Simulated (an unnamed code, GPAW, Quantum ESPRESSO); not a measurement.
# Angle-resolved view of monolayer VO2F, part 9 of 9

Aim: the bands that angle-resolved photoemission would see on monolayer VO2F, and the vacuum level.

unnamed code, Quantum ESPRESSO 7.5 and GPAW 26.7.0; DFT, PBEsol+U, plane-wave PAW, default files, scalar-relativistic (the session's first sound run).

So far, gap on the k-mesh (eV): step 3 (relaxing the atoms, PBEsol+U) 2.64; step 4 (layer-resolved bands, DOS and potential, PBEsol+U) 2.64; step 5 (with LDA, LDA+U) 2.58; step 6 (the same cell in Quantum ESPRESSO) 2.63; step 10 (GPAW, plane waves, PBEsol+U, GPAW) 2.67.

### 11. GPAW with atomic orbitals

This step: DFT, PBEsol+U, PAW datasets of GPAW, numerical atomic orbitals (LCAO), scalar-relativistic (GPAW 26.7.0).

An atomic-orbital basis pays off in large cells; this run shows what it costs in accuracy.

Contents of run.py:

```python
import json
import numpy as np
from ase import Atoms
from ase.parallel import paropen
from gpaw import GPAW, PW, FermiDirac, Mixer, MixerDif, setup_paths

setup_paths.insert(0, '.')
atoms = Atoms(['F', 'O', 'V', 'O'],
              cell=[[3.128476, -0.0, -0.0], [-0.0, 4.132, 0.0], [-0.0, 0.0, 17.45319]],
              scaled_positions=[[0.5, 0.634205, 0.568842], [0.5, 0.155785, 0.472569], [0.5, 0.540686, 0.472815], [-0.0, 0.642543, 0.429965]],
              pbc=(True, True, False),
              magmoms=[0.0, 0.0, 2.0, 0.0])
params = dict(mode='lcao',
              xc='PBEsol',
              kpts={'size': (8, 6, 1), 'gamma': True},
              occupations=FermiDirac(0.02),
              nbands=-8,
              maxiter=200,
              txt='gs.txt',
              basis='dzp',
              h=0.2,
              mixer=MixerDif(0.05, 8, 80),
              poissonsolver={'dipolelayer': 'xy'},
              setups={'V': ':d,3.25'})
atoms.calc = calc = GPAW(**params)
atoms.get_potential_energy()
ef = calc.get_fermi_level()
nk, ns = len(calc.get_ibz_k_points()), calc.get_number_of_spins()
out = dict(free=atoms.get_potential_energy(force_consistent=True), ef=ef, nel=calc.get_number_of_electrons(), cell=atoms.cell[:], frac=atoms.get_scaled_positions(wrap=False),
           eig=[[calc.get_eigenvalues(k, s) for k in range(nk)] for s in range(ns)], forces=atoms.get_forces(apply_constraint=False), moments=atoms.get_magnetic_moments())
out['v'] = calc.get_electrostatic_potential().mean(axis=(0, 1))
out['site_potential'] = calc.get_atomic_electrostatic_potentials()
dos = calc.dos(shift_fermi_level=False)
e = ef + np.arange(-30, 12, 0.05)
out['e'], out['dos'] = e - ef, dos.raw_dos(e, width=0.12)
kpts = [[0.5, 0.0, 0.0], [0.464286, 0.0, 0.0], [0.428571, 0.0, 0.0], [0.392857, 0.0, 0.0], ..., [0.5, 0.05, 0.0]]  # list cut here
bands = calc.fixed_density(kpts=kpts, symmetry='off', txt='bands.txt')
out['band_e'] = [[bands.get_eigenvalues(k, s) for k in range(len(kpts))] for s in range(ns)]
bands.write('bands.gpw', mode='all')
with paropen('out.json', 'w') as f:
    json.dump(out, f, default=lambda a: a.tolist())
```

On the command line:

```bash
> gpaw-setup -f PBEsol F > setup.log
> gpaw-setup -f PBEsol O > setup.log
> gpaw-setup -f PBEsol V > setup.log
> OMP_NUM_THREADS=1 mpirun -n 4 gpaw python run.py > run.log
```

Numbers of over 12 decimals in the logs are rounded to 6 here.

What it wrote:

```text
__  _  _
 | _ |_)|_||  |
 |__||  | ||/\| - 26.7.0

units:  Angstrom and eV
cores:  4
OpenMP: True

Versions:

Paths:

Git-hashes:

OMP_NUM_THREADS: 1

Environment variables:
  GPAW_CPUPY:          False
  GPAW_DEBUG:          False
  GPAW_MPI_BACKEND:    cgpaw
  GPAW_MPI_OPTIONS:    None
  GPAW_NO_C_EXTENSION: False
  GPAW_NO_GPU_MPI:     False
  GPAW_TRACE:          False
  GPAW_USE_GPUS:       False

Input parameters:
  mode=LCAO(),
  basis={'default': 'dzp'},
  h=0.2,
  kpts=MonkhorstPack(size=(8, 6, 1), gamma=True),
  maxiter=200,
  mixer=Pulay(name='pulay', nmaxold=8, beta=0.05, weight=80, sigma=0.015, g_ss=None),
  nbands=-8,
  occupations=Occupations(name='fermi-dirac', width=0.02, fixmagmom=False),
  poissonsolver=PoissonSolver(dipolelayer='xy'),
  setups={'V': ':d,3.25'},
  xc=XC(name='PBEsol')
    .-------.
   /|       |
  / |       |
 *  |       |
 |  |       |
 |  |       |
 |  |       |
 |  |       |
 |  |       |
 |  |       |
 |  |  F    |
 |  |       |
 |  |  V    |
 | O|       |
 |  |O      |
 |  |       |
 |  |       |
 |  |       |
[...]
|  .-------.
 | /       /
 |/       /
 *-------*

Atoms  # Å, Bohr magnetons
|   | symbol |        x |        y |        z |    initial magnetic moments |
|---|--------|----------|----------|----------|-----------------------------|
| 0 |      F | 1.564238 | 2.620535 | 9.928108 | ( 0.0000,  0.0000,  0.0000) |
| 1 |      O | 1.564238 | 0.643704 | 8.247837 | ( 0.0000,  0.0000,  0.0000) |
| 2 |      V | 1.564238 | 2.234115 | 8.252130 | ( 0.0000,  0.0000,  2.0000) |
| 3 |      O | 0.000000 | 2.654988 | 7.504261 | ( 0.0000,  0.0000,  0.0000) |

Unit cell  # Å
| periodic |         x |         y |         z |   lengths |    angles |
|----------|-----------|-----------|-----------|-----------|-----------|
|      yes |  3.128476 | -0.000000 | -0.000000 |  3.128476 | 90.000000 |
|      yes | -0.000000 |  4.132000 |  0.000000 |  4.132000 | 90.000000 |
|       no | -0.000000 |  0.000000 | 17.453190 | 17.453190 | 90.000000 |

Number of symmetries: 2
Symmetry operations  # r_c * U_cc + t_c -> r_c
|   | kind |            matrix            |
|---|------|------------------------------|
| 0 |  E   |  1, 0, 0,  0, 1, 0,  0, 0, 1 |
| 1 |  σ   | -1, 0, 0,  0, 1, 0,  0, 0, 1 |

BZ-sampling:
  Number of BZ points: 48
  Number of IBZ points: 20

  Monkhorst-Pack size: [8, 6, 1]
  Monkhorst-Pack shift: [0.0625, 0.083333, 0.0]

K-points  # in reciprocal-cell coordinates
|     |                                coordinates |     weight |
|-----|--------------------------------------------|------------|
|   0 | (  0.00000000,   0.00000000,   0.00000000) | 0.02083333 |
|   1 | (  0.00000000,   0.16666667,   0.00000000) | 0.04166667 |
|   2 | (  0.00000000,   0.33333333,   0.00000000) | 0.04166667 |
|   3 | (  0.00000000,   0.50000000,   0.00000000) | 0.02083333 |
|   4 | (  0.12500000,   0.00000000,   0.00000000) | 0.04166667 |
|   5 | (  0.12500000,   0.16666667,   0.00000000) | 0.08333333 |
|   6 | (  0.12500000,   0.33333333,   0.00000000) | 0.08333333 |
|   7 | (  0.12500000,   0.50000000,   0.00000000) | 0.04166667 |
|   8 | (  0.25000000,   0.00000000,   0.00000000) | 0.04166667 |
|   9 | (  0.25000000,   0.16666667,   0.00000000) | 0.08333333 |
| ... |                                            |            |
[...]
basis functions: 68
Spin-components: 2 (collinear spins)
Bands:           25
Projectors:      21
Spin-degeneracy: 1
Datatype:        <class 'complex'>

  Storage: CPU
  Wave functions: 1_088_000 bytes (272_000 per core)

Parallelization:
  kpt:    4
  domain: 1
  band:   1

Density:
  Valence electrons: 32.0
  Components: 2
  Grid points: [16 20 88]
  Charge: 0.0  # |e|

Potential:
  Grid points: [16 20 88]

species:
  F:
    name:    Fluorine
    Z:       9.0
    valence: 7
    core:    2
    charge:  0.0  # [|e|]
    compensation charges:
      type: gauss
      rc: 0.20  # [Å]
      lmax: 2
    cutoffs:
      filter: 1.14  # [Å]
      core: 0.74  # [Å]
    projectors
    | kind |    occ | energy [eV] | rcut [Å] |
    |------|--------|-------------|----------|
    |   2s |  2.000 |     -29.719 |    0.635 |
    |   2p |  5.000 |     -11.050 |    0.635 |
    |    s |        |      -2.507 |    0.635 |
    |    p |        |      16.162 |    0.635 |
    |    d |        |       0.000 |    0.635 |

    LCAO basis set for F:
      Name: dzp
      File: F.dzp.basis.gz
      Number of radial functions: 5
      Number of spherical harmonics: 13
        l=0, rc=3.8594 Bohr: 2s-sz confined orbital
        l=1, rc=4.8750 Bohr: 2p-sz confined orbital
        l=0, rc=2.0156 Bohr: 2s-dz split-valence wave
        l=1, rc=2.6094 Bohr: 2p-dz split-valence wave
        l=2, rc=4.8750 Bohr: d-type Gaussian polarization
      Number of RI-basis functions 0

  O:
    name:    Oxygen
    Z:       8.0
    valence: 6
    core:    2
    charge:  0.0  # [|e|]
    compensation charges:
      type: gauss
      rc: 0.21  # [Å]
      lmax: 2
    cutoffs:
      filter: 1.17  # [Å]
      core: 0.83  # [Å]
    projectors
    | kind |    occ | energy [eV] | rcut [Å] |
    |------|--------|-------------|----------|
    |   2s |  2.000 |     -23.808 |    0.688 |
[...]
|   3d |  3.000 |      -5.183 |    1.169 |
    |    d |        |      22.028 |    1.169 |

    LCAO basis set for V:
      Name: dzp
      File: V.dzp.basis.gz
      Number of radial functions: 11
      Number of spherical harmonics: 29
        l=0, rc=3.2656 Bohr: 3s-sz confined orbital
        l=0, rc=9.5312 Bohr: 4s-sz confined orbital
        l=1, rc=3.6719 Bohr: 3p-sz confined orbital
        l=1, rc=12.8750 Bohr: 4p-sz confined orbital
        l=2, rc=6.0938 Bohr: 3d-sz confined orbital
        l=0, rc=2.0625 Bohr: 3s-dz split-valence wave
        l=0, rc=5.7656 Bohr: 4s-dz split-valence wave
        l=1, rc=2.4062 Bohr: 3p-dz split-valence wave
        l=1, rc=7.8906 Bohr: 4p-dz split-valence wave
        l=2, rc=3.6562 Bohr: 3d-dz split-valence wave
        l=1, rc=9.5312 Bohr: p-type Gaussian polarization
      Number of RI-basis functions 0

Reference energy: -32566.685559  # eV

eigensolver:
  <gpaw.new.lcao.eigensolver.LCAOEigensolver object at 0x59fb53b74b90>
density mixing:
  Pulay-Mixer
  Linear mixing parameters: 0.05
  Old densities: 8
  Fourier metric: weight=80, sigma=0.015

occupation numbers:
  Fermi-Dirac:
    width: 0.0200  # eV

FastPoissonSolver using
    Stencil: 6*3+1=19 point O(h^6) finite-difference Laplacian
    FFT axes: [np.int64(0), np.int64(1)]
    FST axes: [np.int64(2)]

Dipole correction along z-axis
xc functional:
  name: PBEsol with 2 nearest neighbor stencil
interpolation: tri-quintic # 5. degree polynomial

convergence criteria:
- Maximum [total energy] change in last 3 cyles: 0.0005 eV / valence electron
- Maximum integral of absolute [dens]ity change: 0.0001 electrons / valence electron
- Maximum integral of absolute [eigenst]ate change: 4e-08 eV^2 / valence electron
maximum number of iterations: 200

SCF iterations
|iter     |      energy | eigst |  dens |  magmom |
|---------|-------------|-------|-------|---------|
|iter:   1|  -26.599319 |      c|       |  +1.9728|
|iter:   2|  -25.463376 |      c| -0.77 |  +1.8742|
|iter:   3|  -24.456730 |      c| -0.83 |  +1.4694|
|iter:   4|  -24.297219 |      c| -1.05 |  +1.4897|
|iter:   5|  -24.685134 |      c| -1.09 |  +0.9507|
|iter:   6|  -24.706853 |      c| -1.21 |  +0.6173|
|iter:   7|  -24.810197 |      c| -1.45 |  +0.2047|
|iter:   8|  -24.834782 |      c| -1.73 |  +0.1667|
|iter:   9|  -24.877898 |      c| -1.64 |  +0.0017|
|iter:  10|  -24.877142 |      c| -1.73 |  -0.0199|
|iter:  11|  -24.887164c|      c| -1.91 |  +0.0009|
|iter:  12|  -24.903595 |      c| -1.94 |  -0.0231|
|iter:  13|  -24.910034 |      c| -2.11 |  -0.0182|
|iter:  14|  -24.909726c|      c| -2.45 |  +0.0046|
|iter:  15|  -24.912269c|      c| -2.55 |  +0.0023|
|iter:  16|  -24.912271c|      c| -2.90 |  +0.0032|
|iter:  17|  -24.912471c|      c| -2.94 |  +0.0100|
|iter:  18|  -24.912516c|      c| -3.00 |  +0.0109|
|iter:  19|  -24.912596c|      c| -3.06 |  +0.0048|
|iter:  20|  -24.912624c|      c| -3.34 |  +0.0024|
|iter:  21|  -24.912630c|      c| -3.44 |  +0.0011|
|iter:  22|  -24.912632c|      c| -3.76 |  +0.0000|
|iter:  23|  -24.912632c|      c| -3.86 |  -0.0001|
|iter:  24|  -24.912637c|      c| -3.89 |  +0.0000|
|iter:  25|  -24.912637c|      c| -4.24c|  +0.0001|

Converged in 25 steps
Energy contributions relative to reference atoms: (reference = -32566.685559)

Energy contributions:
  Kinetic:          24.415835
  Coulomb:         -30.324716
  Zero:              1.096326
  External:          0.000000
  Xc:              -20.100083
  Entropy:          -0.000000
  Spinorbit:         0.000000
  ----------------------------
  Free energy:     -24.912637
  Extrapolated:    -24.912637

dipole moment: (-8.796837, -1.142171, -0.081308)  # |e|*Ang

Total magnetic moment: (0.000000, 0.000000, 0.000076)

Local magnetic moments
|        x |        y |         z |
|----------|----------|-----------|
| 0.000000 | 0.000000 |  0.000205 |  # F    0
| 0.000000 | 0.000000 | -0.000579 |  # O    1
| 0.000000 | 0.000000 |  0.000515 |  # V    2
| 0.000000 | 0.000000 |  0.000385 |  # O    3

Fermi level: -7.542
Eigenvalues  # (at kpt = [0.000, 0.000, 0.000])
| band index |      eig [eV] | occ [0-1] |      eig [eV] | occ [0-1] |
|------------|---------------|-----------|---------------|-----------|
|          0 |       -72.513 |     1.000 |       -72.512 |     1.000 |
|        ... |               |           |               |           |
|          8 |       -11.941 |     1.000 |       -11.940 |     1.000 |
|          9 |       -11.342 |     1.000 |       -11.341 |     1.000 |
|         10 |       -11.127 |     1.000 |       -11.126 |     1.000 |
|         11 |       -10.481 |     1.000 |       -10.481 |     1.000 |
|         12 |       -10.436 |     1.000 |       -10.436 |     1.000 |
|         13 |        -9.800 |     1.000 |        -9.801 |     1.000 |
|         14 |        -9.301 |     1.000 |        -9.301 |     1.000 |
|         15 |        -9.059 |     1.000 |        -9.059 |     1.000 |
|         16 |        -5.006 |     0.000 |        -5.005 |     0.000 |
[...]
|         20 |        -2.234 |     0.000 |        -2.234 |     0.000 |
|         21 |        -0.430 |     0.000 |        -0.431 |     0.000 |
|         22 |         0.303 |     0.000 |         0.303 |     0.000 |
|         23 |         5.565 |     0.000 |         5.565 |     0.000 |
|         24 |         6.660 |     0.000 |         6.660 |     0.000 |

Gap: 2.584 eV
Transition (v -> c):
  (s=0, k=11, n=15, [0.25, 0.50, 0.00]) -> (s=0, k=16, n=16, [0.50, 0.00, 0.00])
Direct/indirect transitions are different
Direct gap: 2.976 eV
Transition at: (s=0->1, k=19, n=15, [0.50, 0.50, 0.00])
vacuum-level: 0.000  # V
Workfunctions: 8.111, 6.973 eV (top, bottom)

Forces  # eV/Ang
|       x |        y |        z |
|---------|----------|----------|
| 0.00000 |  0.24278 |  1.28518 |  # F    0
| 0.00000 | -1.05549 |  0.05317 |  # O    1
| 0.00000 |  0.35133 | -0.54317 |  # V    2
| 0.00000 |  0.49461 | -0.62650 |  # O    3

```

Hardware: 4 MPI ranks of Arm Neoverse V1, shared host.

This step gave:

- free energy: -24.91 eV
- Fermi energy: -7.542 eV
- gap on the k-mesh: 2.584 eV
- ionisation potential, upper face: 8.649 eV
- upper vacuum level less the lowest empty level (Kohn–Sham affinity): 6.065 eV
- ionisation potential, lower face: 7.511 eV

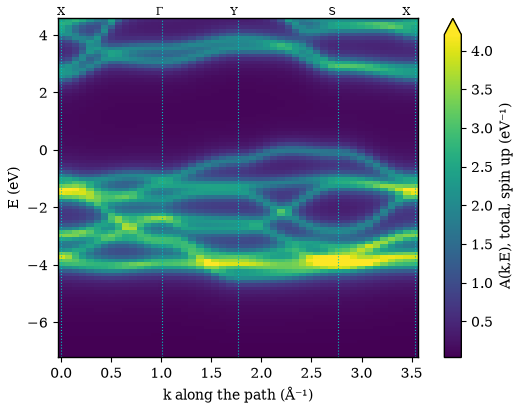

A(k,E), total, spin up over k along the path and E. Zero: valence-band maximum.

Peaks of A(k,E) at the labelled points: for each region the eleven nearest the zero at most, each over 6 % of that point's highest, and the highest may be left out; weight and spread sum the levels within three half widths or 0.3 eV, so near peaks share levels. Peaks of the spectral function, the first 40 of 98 rows:

```csv
point,weight on,E (eV),A (1/eV),weight near the peak,rms spread of levels (eV)
X,total,-3.7,7.904,6,0.142
X,total,-2.96,6.867,4,0.042
X,total,-1.42,8.822,8,0.218
X,total,2.64,4.584,4,0.137
X,total,2.82,4.612,4,0.137
X,total,4.38,5.373,6,0.235
X,top,-3.72,0.528,0.467,0.15
X,top,-2.92,0.172,0.084,0.018
X,top,-1.4,0.12,0.072,0.049
X,top,2.84,0.07,0.054,0.134
X,top,4.08,0.124,0.116,0.271
X,middle,-3.7,1.597,1.137,0.142
X,middle,-2.98,2.403,1.438,0.038
X,middle,-1.46,3.341,2.865,0.188
X,middle,2.84,2.114,1.747,0.136
X,middle,4.4,2.288,2.576,0.235
X,bottom,-3.72,0.228,0.195,0.15
X,bottom,-2.98,0.124,0.058,0.032
X,bottom,-1.4,0.679,0.683,0.218
X,bottom,-1.02,0.588,0.683,0.218
X,bottom,2.6,0.381,0.261,0.103
X,bottom,4.12,0.311,0.336,0.217
X,bottom,4.36,0.325,0.336,0.217
Γ,total,-3.92,6.026,4,0.082
Γ,total,-3.14,5.863,4,0.108
Γ,total,-2.38,7.244,4,0.023
Γ,total,-1.72,4.571,4,0.25
Γ,total,-1.18,5.312,6,0.309
Γ,total,3.08,3.765,4,0.242
Γ,total,3.54,3.798,4,0.242
Γ,top,-4.02,0.569,0.353,0.024
Γ,top,-3.14,0.194,0.125,0.107
Γ,top,-2.36,0.174,0.091,0.007
Γ,top,-1.72,0.105,0.054,0.101
Γ,top,-1,0.036,0.015,0.086
Γ,top,3.1,0.04,0.057,0.223
Γ,top,3.56,0.071,0.057,0.223
Γ,middle,-3.98,1.075,0.669,0.079
Γ,middle,-3.2,1.42,0.96,0.107
Γ,middle,-2.38,1.902,1.006,0.018
```

From the valence-band maximum. Planar mean, electrostatic potential against z:

```csv
z (Å),"planar mean, electrostatic potential (eV)"
0,8.08
1,7.51
2,7.51
3,7.51
4,7.51
5,7.51
6,7.44
7,4.48
8,-10.4
9,2.06
10,0.605
11,8.52
12,8.65
13,8.65
14,8.65
15,8.65
16,8.65
17,8.65
```

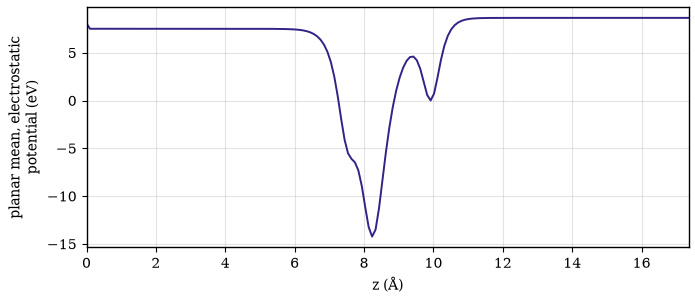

Planar mean, electrostatic potential, plotted against z.

The DOS has structure finer than the step of the table below, so its rows give means over 2 eV, whole bins alone (the curve runs from -22.7 to 7.94 eV). Peaks (eV: height): -21.4: 8.09, -15.8: 8.19, -4.0: 11.7, -3.2: 5.78, -1.3: 6.15, 3.4: 5.44, 4.5: 4.84.

The DOS by E, zero at the valence-band maximum; means over each step:

```csv
E (eV),DOS (states/eV/cell)
-20,0.00134
-18,0.00744
-16,1.99
-14,0
-12,0
-10,0
-8,0
-6,0
-4,4.18
-2,3.84
0,0.978
2,0.391
4,3.05
6,1.56
```

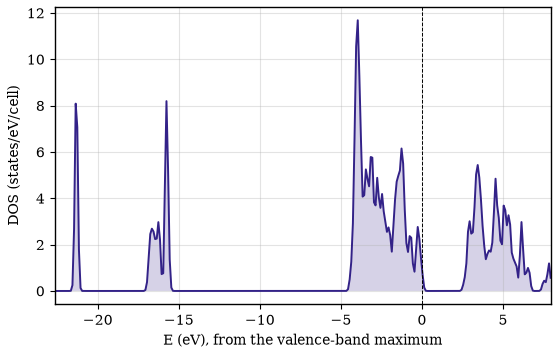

DOS against E.

Levels are drawn here with a half width of 0.2 eV, so heights of A(k,E) don't compare between steps with other widths.

### 12. One cell, several programs

Same cell, functional and SCF mesh; potentials, basis and cutoffs are each program's own. Levels count from each run's own zero. The LCAO run uses a double-zeta polarised basis, which isn't converged: its levels can miss those of plane waves by tenths of an eV or more, filled ones included.

```csv
quantity,unnamed code,QE,GPAW,GPAW LCAO
"ionisation potential, upper face (eV)",8.85,8.89,8.85,8.65
level at X (eV),-1.35,-1.35,-1.36,-1.39
level at X (eV),-1.35,-1.35,-1.36,-1.39
level at X (eV),-1.01,-1.02,-1.01,-1.00
level at X (eV),-1.01,-1.02,-1.01,-1.00
level at Γ (eV),-1.20,-1.20,-1.18,-1.22
level at Γ (eV),-1.20,-1.20,-1.18,-1.22
level at Γ (eV),-0.98,-0.98,-0.99,-0.98
level at Γ (eV),-0.98,-0.98,-0.99,-0.98
level at Y (eV),-1.19,-1.19,-1.17,-1.22
level at Y (eV),-1.19,-1.19,-1.17,-1.22
level at Y (eV),-0.36,-0.36,-0.36,-0.35
level at Y (eV),-0.36,-0.36,-0.36,-0.35
```

### 13. Summary of results

```
ionisation potential          : 8.85 eV (upper face; lower face 7.55 eV)
electron affinity (Kohn–Sham) : 6.21 eV (slab's lowest empty level against the upper vacuum)
```

**Reading.** The valence top of monolayer VO2F lies 8.85 eV (upper face; lower face 7.55 eV) below the vacuum and the lowest empty level 6.21 eV below the vacuum of the upper face. The gap on the path is indirect, from a point between Y and S to X. The scalar-relativistic gap is 0.14 eV wider than in the crystal as given, the usual direction, since the bands that disperse along the stacking narrow in few sheets; relaxation of the sheet may add to it. At 21.2 eV the valence spectrum has its highest listed peaks within 10.8 eV at 0.2 eV (O 2p), 1.3 eV (O 2p), 2.7 eV (O 2p), 3.1 eV (mixed, F 2p leading) and 4.0 eV (mixed, F 2p leading). At 1486.7 eV the valence spectrum has its highest listed peaks within 13 eV at 1.3 eV (mixed, O 2p leading), 2.7 eV (mixed, F 2p leading), 3.1 eV (F 2p) and 3.9 eV (mixed, F 2p leading), and the deeper F 2s line at 21.3 eV is higher still. The shell named is the one with most of the intensity, cross sections included, not always the one with most states there. In the main run, from 1486.7 eV towards hard X-rays the F 2s share grows by 9 points, as its cross section falls more slowly with photon energy than those of the shells it gains on. With LDA, the ionisation potential moves from 8.85 to 9.14 eV. The plane-wave programs agree on the ionisation potential, upper face to 0.04 eV. Over the 12 levels in this table, those of QE differ from the unnamed code's by 0.003 eV on average and 0.005 eV at most, matching each to the nearest level within 0.3 eV. Over the 12 levels in this table, those of GPAW differ from the unnamed code's by 0.012 eV on average and 0.019 eV at most, matching each to the nearest level within 0.3 eV. Over the 12 levels in this table, those of GPAW LCAO differ from the unnamed code's by 0.020 eV on average and 0.043 eV at most, matching each to the nearest level within 0.3 eV. The structure comes from a computed Materials Project entry, not from a measurement. The affinity uses the Kohn–Sham gap, which is too small, so the true affinity is lower and the true ionisation potential usually higher.

[Logs are printed without paths, hosts, clocks, repeated set-up lines and the standing remarks that a program may print on its own settings, such as how far it seeks lower states.]

[Hosts, paths, dates, database ids (printed as entryN), source tags and the programs' standing remarks are cut or masked in the printed files.]

[Maps of the electrostatic potential energy from the unnamed code leave out the sawtooth potential of an applied field or a dipole correction, so their vacuum need not be flat; work functions include it.]
